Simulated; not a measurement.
# Resistivity of Pb from phonon scattering

Pb (space group P6₃/mmc, No. 194), a = 3.476 Å and c = 5.679 Å. Computed with PBEsol: phonons by linear response on 3 × 3 × 2 wavevectors and couplings interpolated to a 24 × 24 × 12 mesh, at the computed lattice constants.

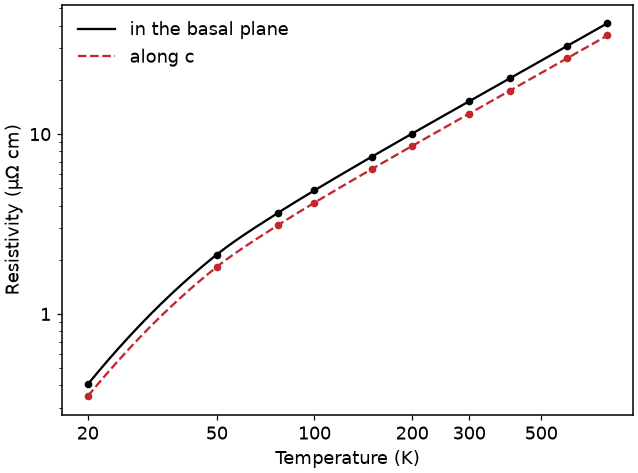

At 300 K scattering by phonons gives 15.2 μΩ cm in the basal plane and 13.0 μΩ cm along c. Above room temperature the resistivity in the basal plane rises as T to the power 1.02, in proportion to T, as the number of phonons does. Between the two finest meshes of electron states the mean over directions at 300 K still changes by 7 %. Impurities, defects and surfaces, which add to the resistivity of a real sample, are left out.

Spin–orbit coupling is left out; with Pb in the crystal it can change these values noticeably.

This is not the usual form of Pb, which has the space group Fm3̄m.

Cost of the run (DFPT phonons and electron-phonon coupling, PBEsol, Pb, 2 atoms, k-mesh 12×12×6, cutoff 420 eV, q-mesh 3×3×2, dense mesh 24×24×12): 6.4 min of wall time on 4 threads of Arm Neoverse V2, shared host.
